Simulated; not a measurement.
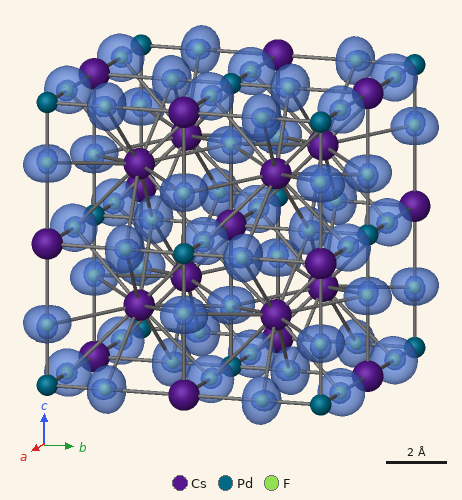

*Cs$_{3}$PdF$_{6}$. Isosurface of the ELF at 0.75 (blue), seen slightly off an axis. Core shells and regions of very low density are left out. Sticks mark near contacts.*

Space group Fm-3m; a structure from a database of computed crystals, not necessarily the ambient phase; computed without spin polarisation.

These are results of DFT LDA, plane waves, PAW, not measurements.

### Where are the electrons localised?

The surface consists of 24 regions wrapped around F (the valence shell of each), counted in one cell of 40 atoms. Regions shared between cells count once. Profiles from the grid: Pd–F (2.07 Å): the ELF peaks at about 0.75 in the valence shell of F, 0.6 Å from its nucleus, and drops to about 0.15 between the two atoms (no localised pair shows between them). Cs–F (2.80 Å): the ELF is about 0.20 at the midpoint and 0.05 at its lowest between the atoms; no shared electron pair shows on this line.

The run behind this (10 atoms in its input) took 6.3 s on one thread of AMD EPYC 7R43 (Zen 3). The host was shared with other jobs. The program was a development build.
